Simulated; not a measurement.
# λ, α²F and ρ(T) of CaSi3Ir (I4mm)

Wanted: the electron–phonon coupling λ, α²F(ω) and the phonon-limited resistivity of CaSi3Ir (I4mm), on meshes from cheap to dear.

Program: an electronic-structure code. Level of theory: DFT PBEsol, scalar-relativistic, plane waves, PAW. Results are calculated unless marked as measured.

The experiments to compare with:

“Crystallographic and superconducting properties of the fully-gapped noncentrosymmetric 5d-electron superconductors CaMSi3 (M=Ir, Pt)” (2010, arxiv:1006.4807) reports for CaIrSi3, by relaxation calorimetry (arc-melted polycrystal): Sommerfeld coefficient γ (normal-state electronic coefficient, in 1 T) 5.8 mJ/(mol K²).

This is a report of a sequence of runs, with most program output left out.

### 1. Starting point

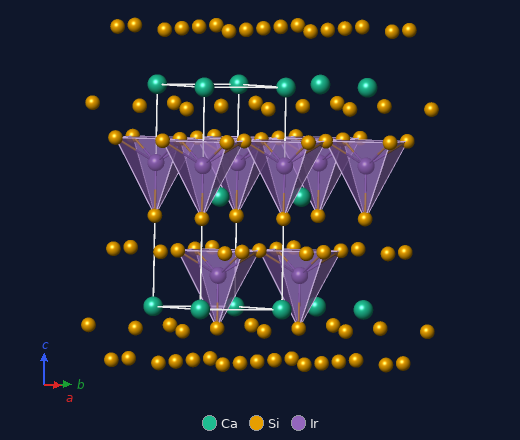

Start, viewed slightly off an axis; calcium teal, silicon orange, iridium purple. 1×2×1 cells are drawn. This picture shows the conventional cell, with its axes. Some periodic images of atoms are drawn too.

### 2. Relaxation

Lattice constant and positions set the bands and the force constants, so the cell is relaxed first.

The input, input.yaml:

```yaml
crystal:
  lattice:
    - [-2.0945033, 2.0945033, 4.94328244]
    - [2.0945033, -2.0945033, 4.94328244]
    - [2.0945033, 2.0945033, -4.94328244]
  atoms:
    - { symbol: Ca, position: [0.99997465, 0.99997465, 0.0] }
    - { symbol: Si, position: [0.40895194, 0.40895194, 0.0] }
    - { symbol: Si, position: [0.25904259, 0.75904259, 0.5] }
    - { symbol: Si, position: [0.75904259, 0.25904259, 0.5] }
    - { symbol: Ir, position: [0.64711824, 0.64711824, 0.0] }
kpoints:
  mp_grid: { grid: [8, 8, 8] }
hamiltonian:
  xc: pbesol
scf:
  occupations: { method: gaussian, width: 0.1 }
output:
  forces: true
  stress: true
  eigenvalues: true
relax:
  adjacent_minimum: "off"
  f_tol: 0.005
  max_steps: 80
  cell: { stress_tol: 0.05 }
```

The run is started by

```sh
dft run input.yaml --threads 16 --pin off --max-ram 61440MiB --backend cuda --events-out ev --progress --plain --runs-dir out
```

Wall time 3.8 s (1 × NVIDIA GB200 with 16 threads of Arm Neoverse V2, shared host); peak memory 1.1 GiB.

Relaxation path:

| step | energy less that of the first step (eV) | largest force component (eV/Å) | pressure (GPa) | volume (Å³) |
| --- | --- | --- | --- | --- |
| 1 | 0.0000 | 0.1610 | -1.84 | 86.74 |
| 2 | -0.0083 | 0.0245 | 0.20 | 85.33 |
| 3 | -0.0084 | 0.0123 | 0.01 | 85.45 |
| 4 | -0.0085 | 0.0030 | 0.00 | 85.46 |
| 5* | -0.0082 | 0.0030 | 0.00 | 85.46 |

Relaxation steps marked * repeat the geometry before them on a plane-wave basis chosen anew for their cell, so energy and pressure can jump there.

Forces are held to the 8 operations that the run works with; a distortion that breaks them can't arise in this run.

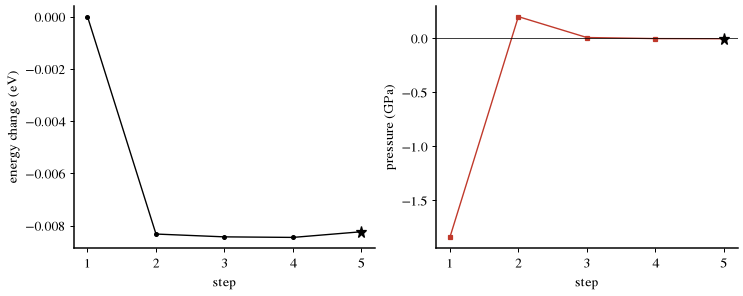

Energy and pressure along the relaxation. Stars mark steps on a basis chosen anew.

| conventional cell, symmetrised | before | after | change |
| --- | --- | --- | --- |
| a (Å) | 4.189 | 4.164 | -0.6 % |
| b (Å) | 4.189 | 4.164 | -0.6 % |
| c (Å) | 9.887 | 9.858 | -0.3 % |
| volume (Å³/atom) | 17.35 | 17.09 | -1.5 % |

Final coordinates:

```cif
data_structure
_symmetry_space_group_name_H-M 'P 1'
_symmetry_Int_Tables_number 1
_cell_length_a 5.7413
_cell_length_b 5.7413
_cell_length_c 5.7413
_cell_angle_alpha 137.475
_cell_angle_beta 137.475
_cell_angle_gamma 61.708
_cell_volume 85.46
loop_
_atom_site_label
_atom_site_type_symbol
_atom_site_fract_x
_atom_site_fract_y
_atom_site_fract_z
_atom_site_occupancy
Ca1 Ca 0.99924 0.99924 0.00000 1
Si2 Si 0.40993 0.40993 0.00000 1
Si3 Si 0.25905 0.75905 0.50000 1
Si4 Si 0.75905 0.25905 0.50000 1
Ir5 Ir 0.64687 0.64687 0.00000 1
```

Numbers from this step:

```
pressure          : -0.004892 GPa
volume per atom   : 17.09 Å³
metallic on mesh  : yes
gap on the k-mesh : 0 eV
```

The largest force is now 0.0030 eV/Å and the largest stress component 0.0056 GPa.

### 3. Relaxing tightly for phonons

Phonons are second derivatives about the minimum, so the remaining forces must be small: the thresholds are tightened.

The input, input.yaml:

```yaml
crystal:
  lattice:
    - [-2.08205564, 2.08205564, 4.9287880257]
    - [2.08205564, -2.08205564, 4.9287880257]
    - [2.08205564, 2.08205564, -4.9287880257]
  atoms:
    - { symbol: Ca, position: [0.9992353239, 0.9992353239, 0.0] }
    - { symbol: Si, position: [0.4099306598, 0.4099306598, 0.0] }
    - { symbol: Si, position: [0.2590477588, 0.7590477588, 0.5] }
    - { symbol: Si, position: [0.7590477588, 0.2590477588, 0.5] }
    - { symbol: Ir, position: [0.6468685088, 0.6468685088, 0.0] }
kpoints:
  mp_grid: { grid: [10, 10, 10] }
hamiltonian:
  xc: pbesol
scf:
  occupations: { method: methfessel_paxton, width: 0.2 }
output:
  forces: true
  stress: true
  eigenvalues: true
relax:
  adjacent_minimum: "off"
  f_tol: 0.001
  max_steps: 60
  cell: { stress_tol: 0.01 }
```

Run time: 4.1 s. Hardware: 1 × NVIDIA GB200 with 16 threads; peak memory 1.1 GiB; 15 s of CPU time.

Step by step:

| step | energy less that of the first step (eV) | largest force component (eV/Å) | pressure (GPa) | volume (Å³) |
| --- | --- | --- | --- | --- |
| 1 | 0.0000 | 0.0433 | 0.09 | 85.46 |
| 2 | -0.0004 | 0.0116 | -0.01 | 85.54 |
| 3 | -0.0004 | 0.0087 | 0.00 | 85.53 |
| 4 | -0.0004 | 0.0004 | 0.00 | 85.52 |
| 5 | -0.0004 | 0.0004 | 0.00 | 85.52 |

The log counts 1 steps on a newly chosen plane-wave basis, not all of them marked here; energy and pressure can jump at such steps.

| conventional cell, symmetrised | before | after | change |
| --- | --- | --- | --- |
| a (Å) | 4.164 | 4.171 | +0.2 % |
| b (Å) | 4.164 | 4.171 | +0.2 % |
| c (Å) | 9.858 | 9.833 | -0.2 % |
| volume (Å³/atom) | 17.09 | 17.10 | +0.1 % |

The relaxed structure:

```xyz
5
Lattice="-2.0854 2.0854 4.9166 2.0854 -2.0854 4.9166 2.0854 2.0854 -4.9166" Properties=species:S:1:pos:R:3 pbc="T T T"
Ca    0.0000    0.0000    9.8293
Si    0.0000    0.0000    4.0250
Si    2.0854    0.0000    2.5484
Si    0.0000    2.0854    2.5484
Ir    0.0000    0.0000    6.3608
```

Numbers from this step:

| Quantity | Value |
| --- | --- |
| pressure | 0.002651 GPa |
| volume per atom | 17.10 Å³ |

The largest force is now 3.6e-4 eV/Å and the largest stress component 0.0056 GPa, small enough for phonons.

### 4. Electron–phonon run: q 3×3×3, k 9×9×9, scattering 16×16×16

Phonons, couplings and the Boltzmann equation in one run.

The input, input.yaml:

```yaml
crystal:
  lattice:
    - [-2.0853641158, 2.0853641158, 4.9165838051]
    - [2.0853641158, -2.0853641158, 4.9165838051]
    - [2.0853641158, 2.0853641158, -4.9165838051]
  atoms:
    - { symbol: Ca, position: [0.999606579, 0.999606579, 0.0] }
    - { symbol: Si, position: [0.4093247903, 0.4093247903, 0.0] }
    - { symbol: Si, position: [0.2591635511, 0.7591635511, 0.5] }
    - { symbol: Si, position: [0.7591635511, 0.2591635511, 0.5] }
    - { symbol: Ir, position: [0.6468715387, 0.6468715387, 0.0] }
kpoints:
  mp_grid: { grid: [9, 9, 9] }
hamiltonian:
  xc: pbesol
scf:
  occupations: { method: methfessel_paxton, width: 0.2 }
output:
  eigenvalues: true
phonons:
  method: dfpt
  qmesh: [3, 3, 3]
  temperatures: { t_max: 1000, t_step: 50 }
  qpath:
    path:
      - [0.0, 0.0, 0.0]
      - [0.0, 0.0, 0.5]
      - [0.25, 0.25, 0.25]
      - [0.0, 0.5, 0.0]
      - [0.0, 0.0, 0.0]
      - [0.5, 0.5, -0.5]
    npoints: 6
  electrical_resistivity:
    mesh: [16, 16, 16]
    temperatures: [20.0, 50.0, 80.0, 100.0, 150.0, 200.0, 273.0, 300.0, 400.0, 500.0, 600.0, 800.0]
  superconductivity: { mesh: [16, 16, 16] }
```

The job ended after 75 s (1 × NVIDIA GB200 with 16 threads; peak memory 6.2 GiB).

This step gave:

```
zero-point energy                                                              : 0.2084 eV/cell
share of imaginary modes in the plain interpolation between solved wavevectors : 0
highest frequency, solved or plainly interpolated                              : 440 cm⁻¹
Debye temperature (second moment)                                              : 460 K
resistivity at 300 K                                                           : 29.95 μΩ cm, mean of the axes
coupling constant λ                                                            : 0.5398
density of states at the Fermi level                                           : 0.9441 states/eV a spin and cell
log mean phonon energy ħω_log                                                  : 19.63 meV
transport coupling constant λ_tr                                               : 0.5292, 0.5292, 0.5343 (xx, yy, zz)
Drude plasma energy                                                            : 4.2, 4.2, 4.845 eV (xx, yy, zz)
resistivity times mean free path                                               : 16.96, 16.96, 12.93 × 10⁻¹⁶ Ω m² (xx, yy, zz)
second-moment phonon energy ħω₂                                                : 25.94 meV
```

Phonon-limited, linearised Boltzmann equation on a 16x16x16 mesh. The resistivity by temperature; values in μΩ cm:

| temperature (K) | along x | along z |
| --- | --- | --- |
| 20 | 0.0615 | 0.0428 |
| 50 | 1.37 | 1.05 |
| 80 | 4.18 | 3.23 |
| 100 | 6.53 | 5.04 |
| 150 | 13.1 | 10.1 |
| 200 | 19.7 | 15.2 |
| 273 | 29.0 | 22.5 |
| 300 | 32.4 | 25.1 |
| 400 | 44.3 | 34.7 |
| 500 | 55.7 | 44.0 |
| 600 | 66.8 | 53.1 |
| 800 | 88.2 | 71.2 |

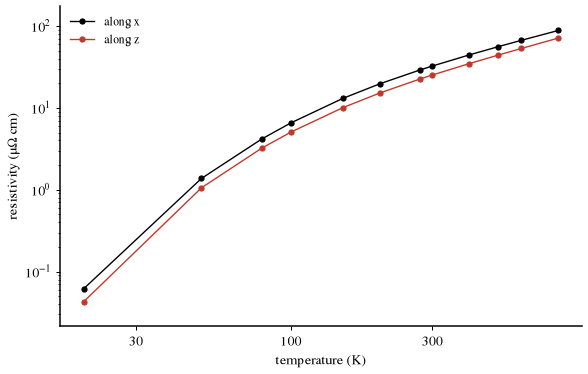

Resistivity, plotted against temperature.

By its own test the run is not converged in the mesh. λ = 0.540 and 29.9 μΩ cm at 300 K. The run's own test puts 20 % between its two finest meshes on the component of the resistivity at 300 K that moves most, so it is not converged.

[end of part 1 of 2]

[Logs are printed without paths, hosts, clocks, repeated set-up lines and the standing remarks that a program may print on its own settings, such as how far it seeks lower states.]

[Hosts, paths, dates, database ids (printed as entryN), source tags and the programs' standing remarks are cut or masked in the printed files.]
